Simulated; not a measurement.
# How the lattice of Hf takes up heat

Hafnium (Hf) in the hexagonal space group P6₃/mmc, a = 3.199 Å and c = 5.059 Å. The phonons behind the curve were computed with PBE by density-functional perturbation theory on 3 × 3 × 2 wavevectors (a plane-wave cutoff of 680 eV and 15 × 15 × 8 k-points).

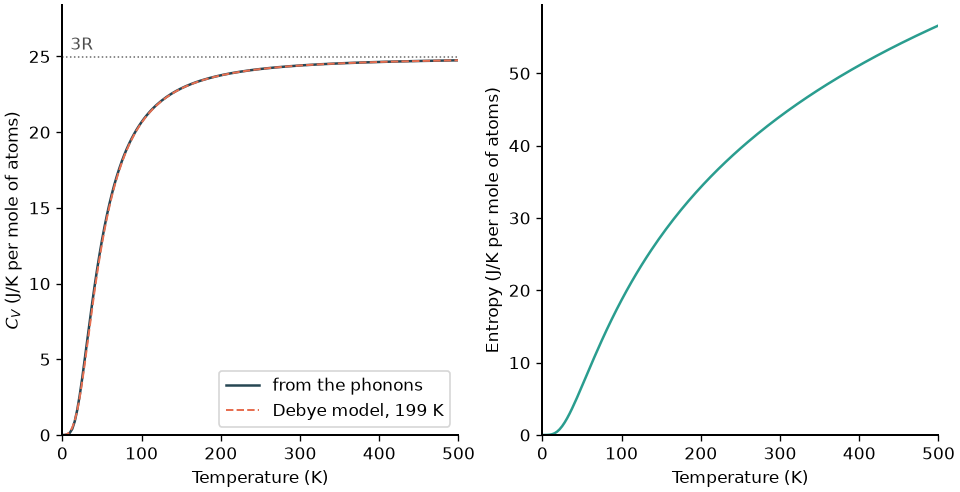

At 300 K the heat capacity is 24.4 J/K per mole of atoms, 98 % of the classical 3R = 24.9. It passes half of the classical value at 49 K. The highest phonon frequency is 155 cm⁻¹, which corresponds to 223 K: far below that temperature the stiffest modes are hardly excited. The dashed line is a Debye model with 199 K, taken from the second moment of the spectrum. It departs most near 34 K, where it is 0.3 J/K lower than the sum over the computed modes. The vibrational entropy at 300 K is 44.0 J/K per mole of atoms. All of this is harmonic, at constant volume.

Measured cost: 7.8 min on 8 threads of Intel Xeon at 2.70GHz, shared host (DFPT phonons and electron-phonon coupling, PBE, Hf, 2 atoms, k-mesh 15×15×8, cutoff 680.3 eV, q-mesh 3×3×2).
